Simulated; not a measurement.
# MgTe: phonon dispersion

MgTe in the cubic space group Fm3̄m, a = 5.846 Å. The phonons were computed with LDA from force constants that density-functional perturbation theory gave on 4 × 4 × 4 wavevectors (a plane-wave cutoff of 420 eV and 12 × 12 × 12 k-points), at the computed lattice constants. Acoustic and optical branches have colours of their own. The density of states is smoothed a little.

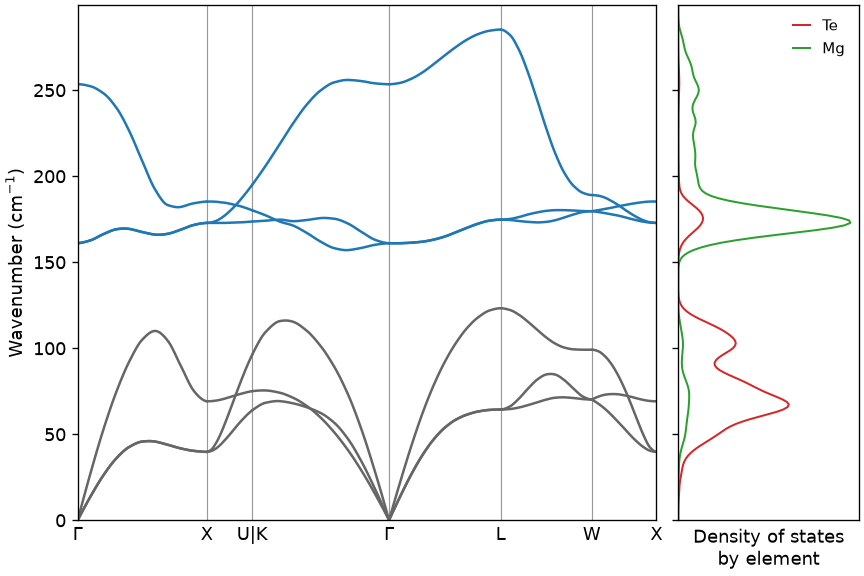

**How many atoms does the primitive cell hold, judging by the number of branches?** Two: there are 6 branches, three for each atom.

**Which of the acoustic branches coincide along a line from Γ?** Along Γ–X, for example, the two lowest branches coincide: they are the transverse acoustic pair, which reaches 39.7 cm⁻¹ at X.

**What do the slopes of the acoustic branches at Γ tell?** The slopes of the acoustic branches next to Γ give speeds of sound towards X of 2.4 km/s for the two transverse waves and 4.8 km/s for the longitudinal one.

**What is the highest frequency on the path, in cm⁻¹ and in meV?** 285 cm⁻¹, which is 35.4 meV.

Under the gap Te carries about 90 % of the kinetic energy, over it Mg carries about 90 %. The LO–TO splitting is included. It puts the highest mode at Γ, approached from X, at 253 cm⁻¹; without it all modes there would lie at 161 cm⁻¹ or below.

This is not the usual form of MgTe, which has the space group P6₃mc.

Cost of the run (DFPT phonons, LDA, MgTe, 2 atoms, k-mesh 12×12×12, cutoff 420 eV, q-mesh 4×4×4): 3.9 min of wall time on 4 threads of Arm Neoverse V2, shared host.
